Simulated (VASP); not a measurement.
# Band structure of AgCl, by element

Chlorargyrite (AgCl) in the cubic space group Fm3̄m, with a = 5.496 Å. Computed with r²SCAN in VASP (7 × 7 × 7 k-points). The size of the dots shows how much of each state lies on each element, as shares of the weight projected on atoms.

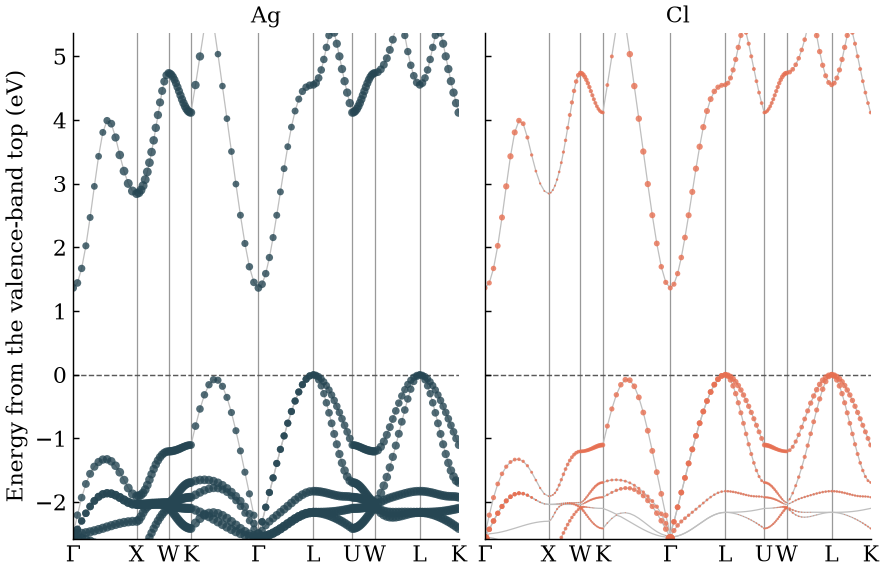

At the valence-band top, at L, 61 % of the weight lies on Ag and 39 % on Cl. At the conduction-band bottom, at Γ, 70 % of the weight lies on Ag and 30 % on Cl. Along this path the valence-band top lies at L and the conduction-band bottom at Γ. That makes an indirect gap of 1.36 eV. Vertical transitions start at 3.57 eV, between Γ and K (about 13 % of the way from Γ). The run leaves out spin–orbit coupling, which splits some of these bands by up to a few tenths of an eV.

Measured cost: 5.2 min on 2 MPI ranks of AMD EPYC 7R43 (Zen 3), shared host (VASP, SCF and bands, r2SCAN+rVV10, AgCl, 2 atoms, k-mesh 7×7×7, cutoff 400 eV).
